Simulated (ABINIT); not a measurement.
# TlBr (Pm-3m): a self-consistent loop beyond G0W0, cycle by cycle, part 4 of 4

Aim: iterate the self-energy on TlBr (Pm-3m) and follow the gap from cycle to cycle.

ABINIT 10.8.3; PBE and many-body steps on it, plane waves. Known limits of the many-body steps: not at the basis limit; no spin-orbit coupling; coarse k mesh.

So far. Step 20 (QSGW, cycle 6): Against the cycle before, the gap moves by −0.059 eV.

### 23. QSGW, cycle 7

This step: QSGW on PBE, plane waves, norm-conserving pseudopotentials.

The input, run.abi:

```
acell 3*1.0 Angstrom
rprim 
  3.980000000000 0.000000000000 0.000000000000
  0.000000000000 3.980000000000 0.000000000000
  0.000000000000 0.000000000000 3.980000000000
ntypat 2
znucl 81 35
natom 2
typat 1 2
xred 
  0.000000000000 0.000000000000 0.000000000000
  0.500000000000 0.500000000000 0.500000000000
pp_dirpath "pseudos"
pseudos "Tl.upf, Br.upf"
ecut 34
ngkpt 4 4 4
nshiftk 1
shiftk 0 0 0
kptopt 1
chksymbreak 0
istwfk *1
occopt 1
irdwfk 1
optdriver 4
nband 121
gwcalctyp 28
ecutsigx 34
symsigma 0
nkptgw 10
kptgw 
  0.0000000000 0.0000000000 0.0000000000
  0.2500000000 0.0000000000 0.0000000000
  0.5000000000 0.0000000000 0.0000000000
  0.2500000000 0.2500000000 0.0000000000
  0.5000000000 0.2500000000 0.0000000000
  0.5000000000 0.5000000000 0.0000000000
  0.2500000000 0.2500000000 0.2500000000
  0.5000000000 0.2500000000 0.2500000000
  0.5000000000 0.5000000000 0.2500000000
  0.5000000000 0.5000000000 0.5000000000
bdgw 
  16 37
  16 37
  16 37
  16 37
  16 37
  16 37
  16 37
  16 37
  16 37
  16 37
ecuteps 5
irdscr 1
ppmodel 1
irdqps 1
rhoqpmix 0.3
indata_prefix "in"
outdata_prefix "out"
tmpdata_prefix "tmp"
```

Started as:

```bash
$ OMP_NUM_THREADS=1 mpirun -n 4 abinit run.abi > log
```

Log:

```text
.Version 10.8.3 of ABINIT. v10.8.2 released Aug 2026.

 Symmetries : space group Pm -3 m (#221); Bravais cP (primitive cubic)
[... echo of the input left out ...]
== DATASET  1 ==================================================================
-   mpi_nproc: 4, omp_nthreads: 1 (-1 if OMP is not activated)

--- !DatasetInfo
iteration_state: {dtset: 1, }
dimensions: {natom: 2, nkpt: 10, mband: 121, nsppol: 1, nspinor: 1, nspden: 1, mpw: 4068, }
cutoff_energies: {ecut:  34.0, pawecutdg:  -1.0, }
[...]
.  kptgw no:  3; Maximum DeltaE = (   0.007  -0.000) for band index: 17
[...]
.  kptgw no:  9; Maximum DeltaE = (  -0.011   0.000) for band index: 22
.  kptgw no: 10; Maximum DeltaE = (   0.011  -0.000) for band index: 16

== END DATASET(S) ==============================================================
================================================================================

 -outvars: echo values of variables after computation  --------
           etotal      0.0000000000E+00
            nband         121
             nkpt          10
          spgroup         221
 [... the other variables as echoed above ...]

 Calculation completed.
```

It took 10 min on 4 MPI ranks of Arm Neoverse V1, shared host; peak memory 1.8 GiB; 40 min of CPU time.

Numbers from this step:

| Item | Value |
| --- | --- |
| quasiparticle gap on the mesh | 3.954 eV |
| gap of the density functional on the mesh | 1.862 eV |
| k of the valence top | 0.5, 0, 0 |
| k of the conduction bottom | 0.5, 0, 0 |
| least direct quasiparticle gap on the computed points | 3.954 eV |

Against the cycle before, the gap moves by −0.020 eV.

### 24. Screening, 4×4×4 mesh, 121 bands, screening to 136.1 eV

This step: RPA screening on PBE, plane waves, norm-conserving pseudopotentials.

The input, run.abi:

```
acell 3*1.0 Angstrom
rprim 
  3.980000000000 0.000000000000 0.000000000000
  0.000000000000 3.980000000000 0.000000000000
  0.000000000000 0.000000000000 3.980000000000
ntypat 2
znucl 81 35
natom 2
typat 1 2
xred 
  0.000000000000 0.000000000000 0.000000000000
  0.500000000000 0.500000000000 0.500000000000
pp_dirpath "pseudos"
pseudos "Tl.upf, Br.upf"
ecut 34
ngkpt 4 4 4
nshiftk 1
shiftk 0 0 0
kptopt 1
chksymbreak 0
istwfk *1
occopt 1
irdwfk 1
optdriver 3
nband 121
ecuteps 5
inclvkb 2
awtr 1
symchi 1
gwcalctyp 28
mbpt_sciss 2.392 eV
nqptdm 1
qptdm 
  0 0 0
indata_prefix "in"
outdata_prefix "out"
tmpdata_prefix "tmp"
```

Log:

```text
.Version 10.8.3 of ABINIT. v10.8.2 released Aug 2026.

 Symmetries : space group Pm -3 m (#221); Bravais cP (primitive cubic)
[... echo of the input left out ...]
== DATASET  1 ==================================================================
-   mpi_nproc: 4, omp_nthreads: 1 (-1 if OMP is not activated)

--- !DatasetInfo
iteration_state: {dtset: 1, }
dimensions: {natom: 2, nkpt: 10, mband: 121, nsppol: 1, nspinor: 1, nspden: 1, mpw: 4068, }
cutoff_energies: {ecut:  34.0, pawecutdg:  -1.0, }
[...]
[... chi0 elements left out ...]
 For q-point:  0.000010 0.000020 0.000030
  dielectric constant =   4.6458
  dielectric constant without local fields =   5.3025

  Average fulfillment of the sum rule on Im[epsilon] for q-point    1 :     67.63  [%]
[... wings left out ...]
== END DATASET(S) ==============================================================
================================================================================

 -outvars: echo values of variables after computation  --------
           etotal      0.0000000000E+00
            nband         121
             nkpt          10
          spgroup         221
 [... the other variables as echoed above ...]

 Calculation completed.
```

Elapsed: 14 s, on 4 MPI ranks; peak memory 0.96 GiB; 55 s of CPU time.

Numbers from this step:

```
ε∞ with local fields, on this mesh, along the program's q direction : 4.646
the same without local fields                                       : 5.303
plasma frequency                                                    : 28.83 eV
plane waves in the screening matrix                                 : 251
```

This screening uses the functional's bands under a rigid shift, the mean opening of the cycle before.

### 25. Screening, 4×4×4 mesh, 121 bands, screening to 136.1 eV

This step: RPA screening on PBE from quasiparticle energies and orbitals, plane waves, norm-conserving pseudopotentials.

run.abi: that of step 24 with these lines changed.

```diff
@@ -29,7 +29,15 @@
 symchi 1
+irdqps 1
 gwcalctyp 28
-mbpt_sciss 2.392 eV
-nqptdm 1
+nqptdm 9
 qptdm 
-  0 0 0
+  0.2500000000 0.0000000000 0.0000000000
+  0.5000000000 0.0000000000 0.0000000000
+  0.2500000000 0.2500000000 0.0000000000
+  0.5000000000 0.2500000000 0.0000000000
+  0.5000000000 0.5000000000 0.0000000000
+  0.2500000000 0.2500000000 0.2500000000
+  0.5000000000 0.2500000000 0.2500000000
+  0.5000000000 0.5000000000 0.2500000000
+  0.5000000000 0.5000000000 0.5000000000
 indata_prefix "in"
```

The input, mrgscr.stdin:

```
2
merged
q0_SCR
out_SCR
1
```

Started as:

```bash
$ OMP_NUM_THREADS=1 mpirun -n 4 abinit run.abi > log; mrgscr < mrgscr.stdin
```

Log:

```text
.Version 10.8.3 of ABINIT. v10.8.2 released Aug 2026.

 Symmetries : space group Pm -3 m (#221); Bravais cP (primitive cubic)
[... echo of the input left out ...]
== DATASET  1 ==================================================================
-   mpi_nproc: 4, omp_nthreads: 1 (-1 if OMP is not activated)

--- !DatasetInfo
iteration_state: {dtset: 1, }
dimensions: {natom: 2, nkpt: 10, mband: 121, nsppol: 1, nspinor: 1, nspden: 1, mpw: 4068, }
cutoff_energies: {ecut:  34.0, pawecutdg:  -1.0, }
[...]
q-point number  1        q = ( 0.250000, 0.000000, 0.000000) [r.l.u.]
--------------------------------------------------------------------------------
[... chi0 elements left out ...]
  Average fulfillment of the sum rule on Im[epsilon] for q-point    2 :     82.50  [%]

--------------------------------------------------------------------------------
  q-point number  2        q = ( 0.500000, 0.000000, 0.000000) [r.l.u.]
--------------------------------------------------------------------------------
[... chi0 elements left out ...]
  Average fulfillment of the sum rule on Im[epsilon] for q-point    3 :     75.80  [%]

 [... 7 further q-points ...]
```

Run time: 62 s. Hardware: 4 MPI ranks; peak memory 0.95 GiB.

Numbers from this step:

| Item | Value |
| --- | --- |
| plasma frequency | 28.83 eV |
| plane waves in the screening matrix | 251 |

This screening reads the quasiparticle levels of the cycle before.

### 26. QSGW, cycle 8

This step: QSGW on PBE, plane waves, norm-conserving pseudopotentials.

run.abi: that of step 25 with these lines changed.

```diff
@@ -23,12 +23,10 @@
 irdwfk 1
-optdriver 3
+optdriver 4
 nband 121
-ecuteps 5
-inclvkb 2
-awtr 1
-symchi 1
-irdqps 1
 gwcalctyp 28
-nqptdm 9
-qptdm 
+ecutsigx 34
+symsigma 0
+nkptgw 10
+kptgw 
+  0.0000000000 0.0000000000 0.0000000000
   0.2500000000 0.0000000000 0.0000000000
@@ -42,2 +40,18 @@
   0.5000000000 0.5000000000 0.5000000000
+bdgw 
+  16 37
+  16 37
+  16 37
+  16 37
+  16 37
+  16 37
+  16 37
+  16 37
+  16 37
+  16 37
+ecuteps 5
+irdscr 1
+ppmodel 1
+irdqps 1
+rhoqpmix 0.3
 indata_prefix "in"
```

Started as:

```bash
$ OMP_NUM_THREADS=1 mpirun -n 4 abinit run.abi > log
```

Log:

```text
.Version 10.8.3 of ABINIT. v10.8.2 released Aug 2026.

 Symmetries : space group Pm -3 m (#221); Bravais cP (primitive cubic)
[... echo of the input left out ...]
== DATASET  1 ==================================================================
-   mpi_nproc: 4, omp_nthreads: 1 (-1 if OMP is not activated)

--- !DatasetInfo
iteration_state: {dtset: 1, }
dimensions: {natom: 2, nkpt: 10, mband: 121, nsppol: 1, nspinor: 1, nspden: 1, mpw: 4068, }
cutoff_energies: {ecut:  34.0, pawecutdg:  -1.0, }
[...]
.  kptgw no:  3; Maximum DeltaE = (  -0.005   0.000) for band index: 17
[...]
.  kptgw no:  9; Maximum DeltaE = (  -0.001  -0.000) for band index: 22
.  kptgw no: 10; Maximum DeltaE = (  -0.004   0.000) for band index: 19

== END DATASET(S) ==============================================================
================================================================================

 -outvars: echo values of variables after computation  --------
           etotal      0.0000000000E+00
            nband         121
             nkpt          10
          spgroup         221
 [... the other variables as echoed above ...]

 Calculation completed.
```

Run time: 9.2 min. Hardware: 4 MPI ranks; peak memory 1.8 GiB.

This step gave:

| Property | Result |
| --- | --- |
| quasiparticle gap on the mesh | 3.953 eV |
| gap of the density functional on the mesh | 1.862 eV |
| k of the valence top | 0.5, 0, 0 |
| k of the conduction bottom | 0.5, 0, 0 |
| least direct quasiparticle gap on the computed points | 3.953 eV |

Against the cycle before, the gap moves by −0.001 eV.

### 27. The runs together

Times are wall times on 4 MPI ranks of Arm Neoverse V1, shared host, good to a factor of about two. A run's time includes the screening step that it read.

```tsv
run	mesh	bands	screening cutoff (eV)	DFT gap (eV)	gap on the mesh (eV)	direct (eV)	ε∞ used	time
G0W0	4×4×4	121	136.1	1.862	3.408	3.408	6.52	86 s
QSGW, cycle 1	4×4×4	121	136.1	1.862	3.749	3.749	6.52	9.9 min
QSGW, cycle 2	4×4×4	121	136.1	1.862	4.224	4.224	4.72	10 min
QSGW, cycle 3	4×4×4	121	136.1	1.862	4.254	4.254	4.50	12 min
QSGW, cycle 4	4×4×4	121	136.1	1.862	4.138	4.138	4.50	11 min
QSGW, cycle 5	4×4×4	121	136.1	1.862	4.033	4.033	4.56	10 min
QSGW, cycle 6	4×4×4	121	136.1	1.862	3.974	3.974	4.61	11 min
QSGW, cycle 7	4×4×4	121	136.1	1.862	3.954	3.954	4.64	12 min
QSGW, cycle 8	4×4×4	121	136.1	1.862	3.953	3.953	4.65	10 min
```

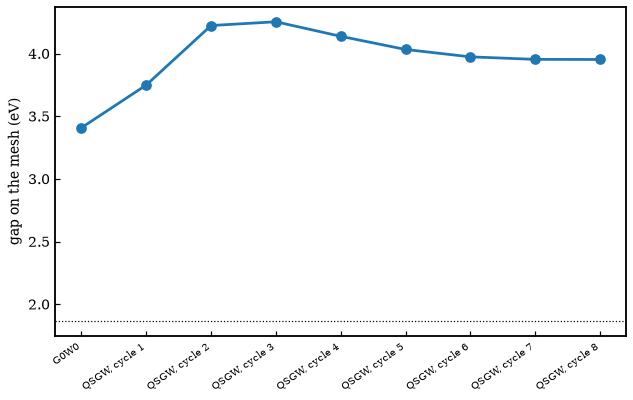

The gap through the cycles; the dotted line is the starting gap.

### 28. Results

```json
{
 "G0W0": "3.408 eV",
 "QSGW, cycle 1": "3.749 eV",
 "QSGW, cycle 2": "4.224 eV",
 "QSGW, cycle 3": "4.254 eV",
 "QSGW, cycle 4": "4.138 eV",
 "QSGW, cycle 5": "4.033 eV",
 "QSGW, cycle 6": "3.974 eV",
 "QSGW, cycle 7": "3.954 eV",
 "QSGW, cycle 8": "3.953 eV",
 "known limits": "not at the basis limit; no spin-orbit coupling; coarse k mesh"
}
```

Only the bands that the input lists are updated; the others, empty or deep, keep the functional's energies or take a rigid shift. QSGW ends at 3.95 eV, +0.54 eV from G0W0, after 8 cycles that took 86 min beside the first screening; the last moved the gap by 0.001 eV. Bands and cutoff are finite, so the gap is not at the basis limit. The miss can reach some tenths of an eV and take either sign; the mesh is an error of its own. The 4×4×4 mesh is coarse for this cell, which bears on the long-range parts of exchange and screening. Where an edge is built on 6p states of lead, bismuth or thallium, scalar-relativistic gaps usually stand too wide, by a few tenths to over one eV. In the updated screening the q = 0 part is built from Kohn-Sham bands under a rigid shift, the other q from the quasiparticle levels. The many-body steps are scalar-relativistic: spin-orbit coupling is not in them.

[Paths, hosts, dates, memory and timing lines, banners, echoed tables and standing remarks are left out of the program output.]

[Logs are printed without paths, hosts, clocks, repeated set-up lines and the standing remarks that a program may print on its own settings, such as how far it seeks lower states.]

[Runs of the session that timed out or met a known fault of the program may be left out.]

[Hosts, paths, dates, database ids (printed as entryN), source tags and the programs' standing remarks are cut or masked in the printed files.]

[G0W0 gaps are taken among the corrected bands and points alone; a level outside them can change the order at an edge.]

[Where the unnamed code stands beside ABINIT at settings called matched, ABINIT's density can come from a denser mesh and the files from another edition; pairs whose starting gaps differed by over 0.03 eV were left out, so agreement reads better than it is.]
